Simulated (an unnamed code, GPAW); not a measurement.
**WO2 (model structure): second-harmonic generation and kin**

Wanted: χ(2) of WO2 (model structure) below and across the gap. The cell was made here by substitution or stacking, whether or not such a phase is known. The cell is first relaxed with the unnamed code.

Calculated with GPAW 26.7.0; DFT, PBE, plane-wave PAW (GPAW data sets), scalar-relativistic, independent-particle second-harmonic generation.

**1. Set-up**

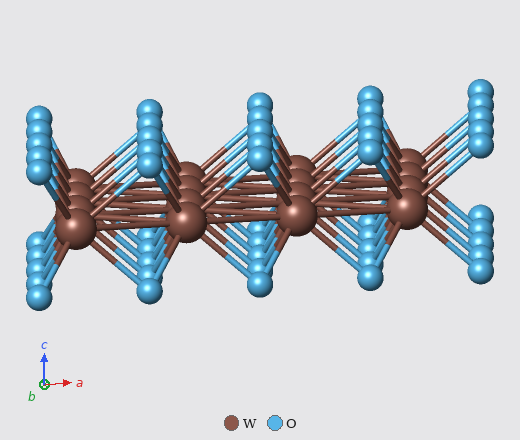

The cell as given, nearly edge on (tungsten brown, oxygen blue). 4×4×1 cells are drawn. Bonds to atoms that aren't drawn are left out. Some periodic images of atoms are drawn too.

The cell holds 3 atoms: 1 W and 2 O. Cell: a = 2.562 Å, b = 2.562 Å, c = 28.879 Å, α = 90.0°, β = 90.0°, γ = 60.0°. All S replaced by O in a single layer of WS2. Vacuum lies along c. The height across the vacuum is the one that the program set for its solve, not the one typed.

**2. Relaxation**

The structure was built or cut out here, so it is relaxed before any spectrum is computed.

This step: DFT, PBE, plane-wave PAW, default files, scalar-relativistic, relaxation (unnamed code).

input.yaml

```yaml
crystal:
  lattice:
    - [2.5620548415, 0.0, 0.0]
    - [1.2810274208, 2.2188045787, 0.0]
    - [0.0, 0.0, 19.130357]
  atoms:
    - { symbol: W, position: [0.3333333333, 0.3333333333, 0.49920279] }
    - { symbol: O, position: [0.0, 0.0, 0.56637692] }
    - { symbol: O, position: [0.0, 0.0, 0.43362308] }
  periodic: [true, true, false]
kpoints:
  mp_grid: { grid: [10, 10, 1] }
scf:
  occupations: { method: fermi_dirac, width: 0.05 }
hamiltonian:
  xc: pbe
output:
  forces: true
  stress: true
  write_density: true
  write_potential: true
  elf: true
  volumetric_format: npy
relax:
  f_tol: 0.02
  max_steps: 50
  cell: {}
```

Command:

```console
dft run input.yaml --threads 1 --pin off --max-ram 4096MiB --backend cpu --events-out ev --progress --plain --runs-dir out
```

Numbers of over 12 decimals in the logs are rounded to 6 here.

What it wrote:

```text
[...]
cell:  # Å, volume = 200.8802 Å³
    - [2.834068, -3.1932388280778745e-11, 0]
    - [1.417034, 2.454375, 0]
    - [0, 0, 28.879257]
  atoms:
    - { symbol: W, position: [0.333333, 0.333333, 0.331037] }
    - { symbol: O, position: [-2.4671622769088898e-17, -1.1307827102902979e-17, 0.373828] }
    - { symbol: O, position: [-2.4671622769088898e-17, -1.1307827102902979e-17, 0.288245] }
[key lines of the parts left out:]
SCF converged after 9 iterations
Free energy (F): -11520.520364 eV
Fermi energy:    -5.574948 eV
P = ½ c Tr σ = 0.0322 N/m
```

Wall time 55 s (1 thread of Arm Neoverse V1, shared host); peak memory 0.38 GiB.

With the open boundary the program solves in a cell lengthened to 28.9 Å along the normal; volumes below are of that cell.

The steps of the relaxation:

```csv
step,energy less that of the first step (eV),largest force component (eV/Å),volume (Å³)
1,0.0000,2.5776,164.17
2,-1.3692,0.6048,180.68
3,-1.7375,0.2018,194.12
4,-1.7556,0.0575,197.83
5,-1.7556,0.0110,198.31
6*,-1.8556,0.0277,198.31
7,-1.8601,0.0023,200.55
8,-1.8599,0.0033,200.88
9*,-1.8621,0.0038,200.88
```

Relaxation steps marked * repeat the geometry before them on a plane-wave basis chosen anew for their cell, so energy and pressure can jump there.

Forces are held to the 6 operations that the run works with; a distortion that breaks them can't arise in this run.

```csv
cell as run,before,after,change
a (Å),2.562,2.834,+10.6 %
b (Å),2.562,2.834,+10.6 %
```

The atoms that moved most (Å, along periodic axes as changes of fractional coordinates times the final cell, across vacuum about the mean position):

```
atom     dx     dy      dz  length
  O2  0.000  0.000  -0.039   0.039
  O3  0.000  0.000   0.029   0.029
  W1  0.000  0.000   0.010   0.010
```

Final coordinates:

```
W O
1.0
     2.83407    0.00000    0.00000
     1.41703    2.45437    0.00000
     0.00000    0.00000   28.87926
W O
1 2
Direct
  0.33333 0.33333 0.33104
  0.00000 0.00000 0.37383
  0.00000 0.00000 0.28825
```

The relaxation ends with a largest force component of 0.0038 eV/Å.

**3. Ground state**

First the ground state: is it a metal or has it a gap?

This step: DFT, PBE, plane-wave PAW (GPAW data sets), scalar-relativistic, ground state (GPAW 26.7.0).

The cell differs from the one that the last finished run ended in (c 28.879 → 19.130 Å).

gs.py

```python
from ase import Atoms
from ase.dft.bandgap import bandgap
from gpaw import GPAW, PW, FermiDirac

atoms = Atoms(['W', 'O', 'O'],
              cell=[[2.834068025802, 0.000000000000, 0.000000000000],
                    [1.417034012901, 2.454374906398, 0.000000000000],
                    [0.000000000000, 0.000000000000, 19.130357000000]],
              scaled_positions=[[0.333333333333, 0.333333333333, 0.500000000000],
                                [1.000000000000, 1.000000000000, 0.564597980800],
                                [1.000000000000, 1.000000000000, 0.435402019200]],
              pbc=[True, True, False])
atoms.calc = GPAW(mode=PW(450), xc='PBE', kpts={'size': (9, 9, 1), 'gamma': True},
                  occupations=FermiDirac(0.05), maxiter=150, txt='gs.txt')
print('energy (eV)', atoms.get_potential_energy())
print('Fermi level (eV)', atoms.calc.get_fermi_level())
print('valence electrons', atoms.calc.get_number_of_electrons())
print('gap (eV)', bandgap(atoms.calc, output=None)[0])
print('direct gap (eV)', bandgap(atoms.calc, direct=True, output=None)[0])
atoms.calc.write('gs.gpw')
```

Command:

```console
OMP_NUM_THREADS=1 python gs.py
```

What it wrote:

```text
__  _  _
 | _ |_)|_||  |
 |__||  | ||/\| - 26.7.0

Versions:
  Python: 3.12.14
  ASE:    3.29.0
  Numpy:  2.5.5
  Scipy:  1.18.1
  Libxc:  7.0.0

Input parameters:
  mode=PW(ecut=450.000000),
  kpts=MonkhorstPack(size=(9, 9, 1), gamma=True),
  maxiter=150,
  occupations=Occupations(name='fermi-dirac', width=0.05, fixmagmom=False),
  xc=XC(name='PBE')

Diagonalizing LCAO Hamiltonian
Converting LCAO to pw mode

[...]
|         18 |         3.466 |     0.000 |
|         19 |         3.467 |     0.000 |

Gap: 1.354 eV
Transition (v -> c):
  (s=0, k=0, n=12, [0.00, 0.00, 0.00]) -> (s=0, k=4, n=13, [0.33, -0.33, 0.00])
Direct/indirect transitions are different
Direct gap: 1.896 eV
Transition at: (s=0, k=0, n=12, [0.00, 0.00, 0.00])
vacuum-level: 3.890  # V

--- standard output ---
energy (eV) -26.008878
Fermi level (eV) -1.763051
valence electrons 26.0
gap (eV) 1.354364
direct gap (eV) 1.895607
[key lines of the parts left out:]
Converged in 14 steps
Free energy:     -26.008878
dipole moment: (4.257296, -16.036934, 0.000023)  # |e|*Ang
```

This step gave:

| Item | Value |
| --- | --- |
| energy | -26.01 eV |
| Fermi energy | -1.763 eV |
| gap on the k-mesh | 1.354 eV |
| direct gap on the mesh | 1.896 eV |
| electrons | 26 |

There is a gap, 1.35 eV on this mesh (points off the mesh can give less).

**4. Momentum matrix elements**

Second-order sums need momentum matrix elements between all pairs of bands on a mesh that isn't folded by the point group.

This step: DFT, PBE, plane-wave PAW (GPAW data sets), scalar-relativistic, bands at fixed density, momentum matrix elements (GPAW 26.7.0).

nlo.py

```python
from ase.dft.bandgap import bandgap
from gpaw import GPAW, FermiDirac
from gpaw.nlopt.matrixel import make_nlodata

calc = GPAW('gs.gpw').fixed_density(kpts={'size': (24, 24, 1), 'gamma': True}, nbands=32, convergence={'bands': 26},
                                    occupations=FermiDirac(0.001), symmetry={'point_group': False, 'time_reversal': True}, txt='nlo.txt')
print('gap (eV)', bandgap(calc, output=None)[0])
print('direct gap (eV)', bandgap(calc, direct=True, output=None)[0])
print('top band over the Fermi level (eV)', min(calc.get_eigenvalues(kpt=k)[25] for k in range(len(calc.get_ibz_k_points()))) - calc.get_fermi_level())
calc.write('nlo.gpw', mode='all')
make_nlodata('nlo.gpw', ni=0, nf=26).write('mml.npz')
```

Command:

```console
OMP_NUM_THREADS=1 python nlo.py
```

What it wrote:

```text
Diagonalizing LCAO Hamiltonian
Converting LCAO to pw mode
convergence criteria:
- Maximum integral of absolute [eigenst]ate change: 4e-08 eV^2 / valence electron
maximum number of iterations: 150

SCF iterations
|iter     |      energy | eigst |  dens |
|iter:   1||             | +2.45 |       |
|iter:   2||             | +1.02 |       |
|iter:   3||             | -0.74 |       |
[...]
|iter:   7||             | -6.44 |       |
|iter:   8||             | -7.37 |       |
|iter:   9||             | -7.97c|       |
SCF steps: 9
  __  _  _
 | _ |_)|_||  |
[...]
Python: 3.12.14
  ASE:    3.29.0
  Numpy:  2.5.5
  Scipy:  1.18.1
  Libxc:  7.0.0

Input parameters:
  mode=PW(ecut=450.000000),
  convergence={'bands': 26},
  gpts=array([14, 14, 96]),
  kpts=MonkhorstPack(size=(24, 24, 1), gamma=True),
  maxiter=150,
  nbands=32,
  occupations=Occupations(name='fermi-dirac', width=0.001, fixmagmom=False),
  parallel={},
  symmetry=Symmetry(point_group=False),
  xc=XC(name='PBE')

--- standard output ---
gap (eV) 1.354364
direct gap (eV) 1.895607
top band over the Fermi level (eV) 11.382272
Calculating momentum matrix elements for spin channel 0.
```

**5. Second-harmonic generation**

χ(2) couples two photons to one and vanishes in a crystal with a centre of inversion.

This step: DFT, PBE, plane-wave PAW (GPAW data sets), scalar-relativistic, independent-particle second-harmonic generation (GPAW 26.7.0).

shg.py

```python
import numpy as np
from gpaw.mpi import world
from gpaw.nlopt.basic import NLOData
from gpaw.nlopt.shg import get_shg

nlodata = NLOData.load('mml.npz', comm=world)
w = np.linspace(0.05, 6, 121)
for pol in ['xxy', 'xxz', 'zxx', 'zzz']:
    x = get_shg(nlodata, freqs=w, eta=0.1, pol=pol, eshift=0.5, gauge='lg', out_name=f'shg_{pol}.npy')
    np.savetxt(f'shg_{pol}.txt', np.c_[w, x[1].real * 1e12, x[1].imag * 1e12], fmt='%.5g', header='eV, Re and Im chi(2) in pm/V')
```

Command:

```console
OMP_NUM_THREADS=1 python shg.py
```

What it wrote:

```text

--- standard output ---
Calculating SHG spectrum (in 1 cores).
Calculation in the lg gauge for element xxy.

Calculating SHG spectrum (in 1 cores).
Calculation in the lg gauge for element xxz.

Calculating SHG spectrum (in 1 cores).
Calculation in the lg gauge for element zxx.

Calculating SHG spectrum (in 1 cores).
Calculation in the lg gauge for element zzz.
```

Read-outs, printed or worked out from the files:

- largest chi(2) component at low energy: 51.09 nm pm/V
- largest chi(2) at a resonance: 223.0 nm pm/V

The |χ(2)(−2ω;ω,ω)| by pump photon energy; values in nm pm/V:

```csv
pump photon energy (eV),xxy,xxz,zxx,zzz
0.5,57.8,6.4e-6,3.6e-6,5.7e-8
1.0,96.7,8.2e-6,3.8e-6,4.6e-8
1.5,114,1.3e-5,4.1e-6,1.3e-8
2.0,155,3.5e-5,4.8e-6,1.0e-7
2.5,96.3,2.9e-5,5.5e-6,2.7e-7
3.0,63.8,8.1e-6,8.0e-6,3.8e-7
3.5,218,8.5e-6,2.1e-5,4.1e-6
4.0,149,4.4e-6,2.6e-5,5.3e-6
4.5,98.7,2.7e-6,8.6e-6,5.5e-6
5.0,98.8,9.9e-6,3.1e-5,4.9e-6
5.5,42.8,2.6e-6,1.5e-5,1.1e-6
6.0,27.5,1.5e-6,4.2e-6,2.2e-6
```

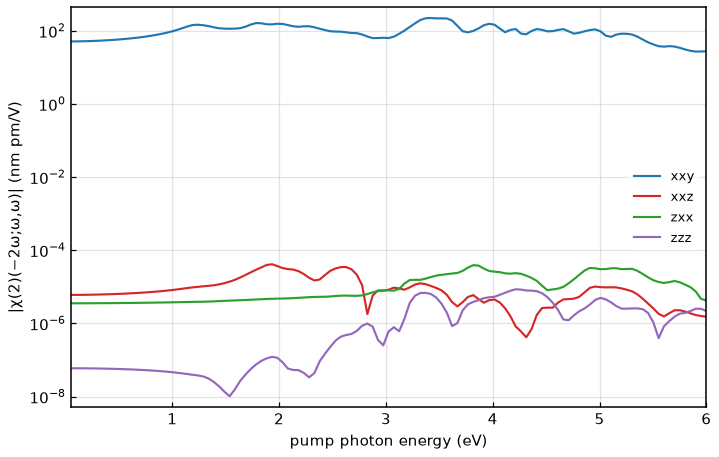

|χ(2)(−2ω;ω,ω)|, plotted against pump photon energy.

**6. Shift current**

Without inversion, absorption moves charge within the cell, which gives a direct current under uniform light.

This step: DFT, PBE, plane-wave PAW (GPAW data sets), scalar-relativistic, independent-particle shift current (GPAW 26.7.0).

shift.py

```python
import numpy as np
from ase.units import Ha
from gpaw.mpi import world
from gpaw.nlopt.basic import NLOData
from gpaw.nlopt.shift import get_shift

nlodata = NLOData.load('mml.npz', comm=world)
w = np.linspace(0.0, 8, 121)
for pol in ['xxy', 'xxz', 'zxx', 'zzz']:
    x = get_shift(nlodata, freqs=w, eta=0.1, pol=pol, eshift=0.5 / Ha, Etol=0.01, out_name=f'shift_{pol}.npy')
    np.savetxt(f'shift_{pol}.txt', np.c_[w, x[1].real * 1e6], fmt='%.5g', header='eV, sigma in uA/V^2')
```

Command:

```console
OMP_NUM_THREADS=1 python shift.py
```

What it wrote:

```text

--- standard output ---
Calculating shift current (in 1 cores).
Calculation for element xxy.

Calculating shift current (in 1 cores).
Calculation for element xxz.

Calculating shift current (in 1 cores).
Calculation for element zxx.

Calculating shift current (in 1 cores).
Calculation for element zzz.
```

Numbers from this step:

- largest shift conductivity in size: 11.09 nm uA/V²

Shift-current conductivity against photon energy; values in nm uA/V²:

| photon energy (eV) | xxy | xxz | zxx | zzz |
| --- | --- | --- | --- | --- |
| 0 | 0 | 0 | 0 | 0 |
| 1 | -0.0120 | 2.6e-9 | 4.8e-9 | -4.1e-10 |
| 2 | 0.0410 | 9.4e-9 | 2.0e-8 | -8.1e-10 |
| 3 | -0.0397 | 4.4e-8 | 8.3e-8 | -1.4e-9 |
| 4 | -6.88 | 9.7e-7 | 1.7e-6 | 2.8e-9 |
| 5 | -1.35 | -4.6e-7 | -5.9e-7 | -2.3e-8 |
| 6 | -1.39 | 2.5e-7 | 4.2e-7 | -3.7e-8 |
| 7 | -6.48 | -5.2e-7 | -2.5e-7 | -5.3e-7 |
| 8 | -2.23 | -7.7e-7 | -7.7e-8 | 1.6e-7 |

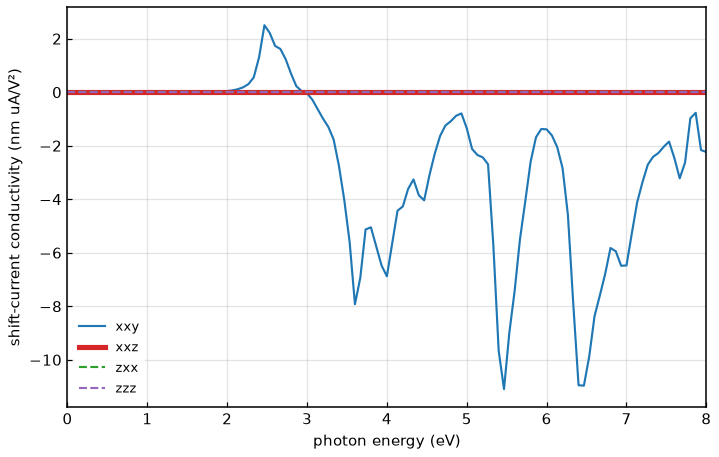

Shift-current conductivity against photon energy.

**7. Broadening in the shift current, 0.2 eV**

Only the lines' width or shape changes, not the transitions.

shift.py

```python
import numpy as np
from ase.units import Ha
from gpaw.mpi import world
from gpaw.nlopt.basic import NLOData
from gpaw.nlopt.shift import get_shift

nlodata = NLOData.load('mml.npz', comm=world)
w = np.linspace(0.0, 8, 121)
for pol in ['xxy', 'xxz']:
    x = get_shift(nlodata, freqs=w, eta=0.2, pol=pol, eshift=0.5 / Ha, Etol=0.01, out_name=f'shift_{pol}.npy')
    np.savetxt(f'shift_{pol}.txt', np.c_[w, x[1].real * 1e6], fmt='%.5g', header='eV, sigma in uA/V^2')
```

Command:

```console
OMP_NUM_THREADS=1 python shift.py
```

What it wrote:

```text

--- standard output ---
Calculating shift current (in 1 cores).
Calculation for element xxy.

Calculating shift current (in 1 cores).
Calculation for element xxz.
```

This step gave:

* largest shift conductivity in size: 8.031 nm uA/V²

The shift-current conductivity by photon energy; values in nm uA/V²:

| photon energy (eV) | xxy | xxz |
| --- | --- | --- |
| 0 | 0 | 0 |
| 1 | -0.0242 | 5.2e-9 |
| 2 | 0.0623 | 1.8e-8 |
| 3 | -0.372 | 8.6e-8 |
| 4 | -5.26 | 9.0e-7 |
| 5 | -2.07 | -1.2e-7 |
| 6 | -2.64 | 3.8e-7 |
| 7 | -5.26 | -2.9e-7 |
| 8 | -1.55 | -4.8e-7 |

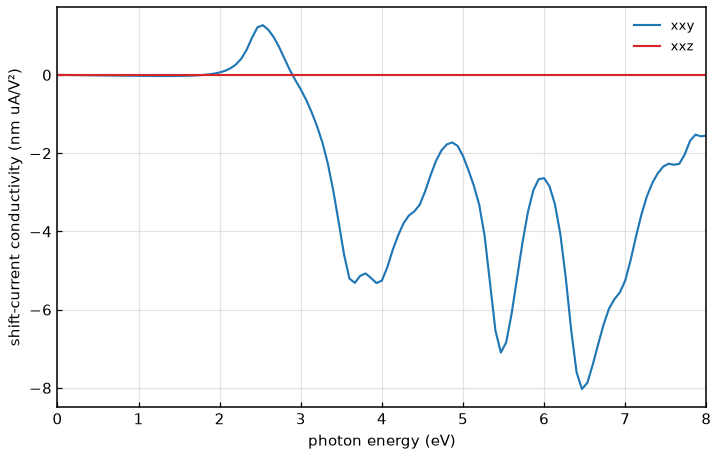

Shift-current conductivity against photon energy.

**8. Outcome**

```json
{
  "largest chi(2) component at low energy (second-harmonic generation, xxy, scissors 0.5 eV)": "51.1 nm pm/V",
  "largest shift conductivity in size (shift current, scissors 0.5 eV)": "11.1 nm uA/V²",
  "largest shift conductivity in size (broadening in the shift current, 0.2 eV, scissors 0.5 eV)": "8.03 nm uA/V²"
}
```

The largest component at low energy is 51.1 nm pm/V with a scissors shift of 0.5 eV; the highest resonance of the components run reaches 223 nm pm/V on the program's fine grid, a height that hangs on mesh and broadening. Heights and fine structure depend on the k-mesh and the broadening typed. These are independent-particle sums without local fields or excitons; the scissors shift is typed, and χ(2) falls as the gap grows. The scripts print values over the cell's volume; the tables give them times the cell height, 1.91 nm. Spin-orbit coupling is left out although heavy atoms are present.

[Machine, clock and banner lines and Python warnings are left out of the logs.]

[Logs are printed without paths, hosts, clocks, repeated set-up lines and the standing remarks that a program may print on its own settings, such as how far it seeks lower states.]

[Hosts, paths, dates, database ids (printed as entryN), source tags and the programs' standing remarks are cut or masked in the printed files.]
